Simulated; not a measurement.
# H_i in Li₂O: formation energy and charge states

An H interstitial, placed at a bond centre next to O (H_i) in Li₂O (Fm3̄m), in a supercell of 81 atoms. The total energies were computed with PBEsol. Formation energies are given with chemical potentials of the pure elements. Each straight piece belongs to one charge state, whose charge is the slope; dots mark the transition levels.

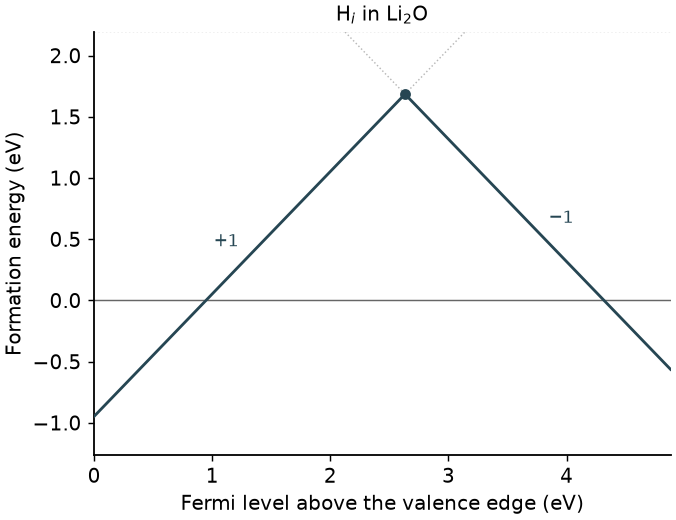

**Which charge state is the lowest with the Fermi level 2.0 eV above the valence edge, and what does the defect cost there?** +1, at 1.05 eV.

**Where is the level ε(+1/−1)?** 2.63 eV above the valence edge, which is 2.25 eV below the conduction edge.

Where a line runs below zero the crystal would take up the defect until the Fermi level has moved. Charge states from +1 to −1 were run. Only this site was run; in some charge states another one may be lower. The corrections for finite cell size reach 0.35 eV. PBEsol gives a gap of 4.88 eV, probably less than the measured one, and it can misplace deep levels by an eV or more. H is taken from the pure element. If one of its compounds is more stable under these conditions, the defect costs more, by the same amount in every charge state.

Wall times in the study that this comes from, which may hold more runs than are used here, all on 4 threads of Intel Xeon 6975P-C (Granite Rapids), shared host:

| run | level | formula | atoms | charge | k-mesh | cutoff | runs | wall time |
| --- | --- | --- | --- | --- | --- | --- | --- | --- |
| relaxation of atoms | PBEsol | Li54HO27 | 82 | -1 | 1×1×1 | 420 eV | 1 | 45 s |
| relaxation of atoms | PBEsol, spin-polarised | Li54HO27 | 82 | 0 | 1×1×1 | 420 eV | 1 | 71 s |
| relaxation of atoms | PBEsol | Li54HO27 | 82 | +1 | 1×1×1 | 420 eV | 1 | 28 s |
| relaxation of atoms and bands | PBEsol | Li2O | 3 | 0 | 3×3×3 | 420 eV | 1 | 0.58 s |
| SCF, from a saved state | PBEsol | Li54HO27 | 82 | -1 | 2×2×2 | 420 eV | 1 | 22 s |
| SCF, from a saved state | PBEsol, spin-polarised | Li54HO27 | 82 | 0 | 2×2×2 | 420 eV | 2 | 40 to 42 s each |
| SCF and fields at the nuclei, from a saved state | PBEsol, spin-polarised | Li54HO27 | 82 | 0 | 2×2×2 | 420 eV | 1 | 49 s |
| SCF, from a saved state | PBEsol | Li54HO27 | 82 | +1 | 2×2×2 | 420 eV | 1 | 22 s |
| SCF and bands | PBEsol | Li2O | 3 | 0 | 6×6×6 | 420 eV | 1 | 0.58 s |
| place-levels (post-processing) | PBEsol | Li54HO27 | 82 | 0 | – | – | 1 | 0.25 s |

Each time is that of one step. Some steps read the files of earlier runs, which need not all be listed here.
